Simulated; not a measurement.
# How TiC reflects light

TiC (space group Fm3̄m, No. 225); a = 4.319 Å. The program computed the response with PBE, from independent transitions between the bands, on a mesh of 18 × 18 × 18 k-points. The carriers enter as a Drude term with a damping of 0.05 eV, which is set by hand.

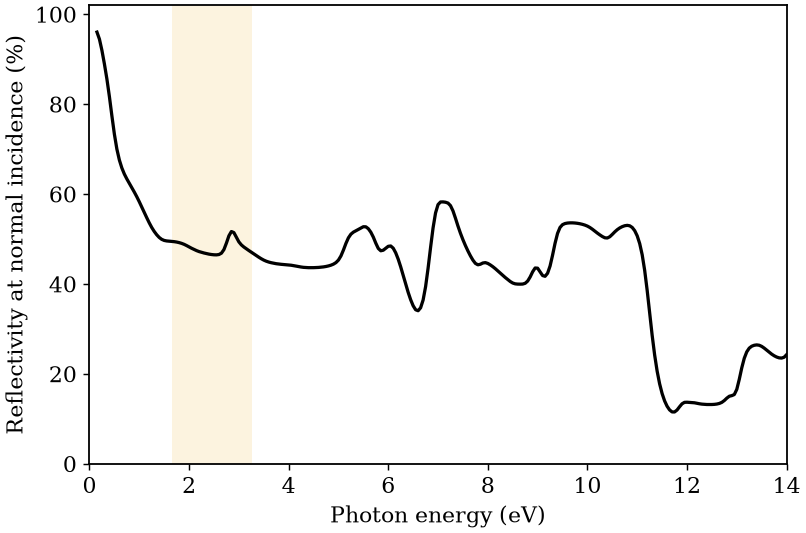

At 0.5 eV the metal reflects 73 % of the light. Within the visible range (shaded) the value runs between 47 and 52 %. The carriers alone would have a plasma energy of 3.6 eV; transitions between bands shape the curve as well.

Local fields are left out.

The run (SCF and optical response, PBE, TiC, 2 atoms, k-mesh 12×12×12, cutoff 420 eV, dense mesh 18×18×18) took 9.6 s on 4 threads of Arm Neoverse V1, shared host.
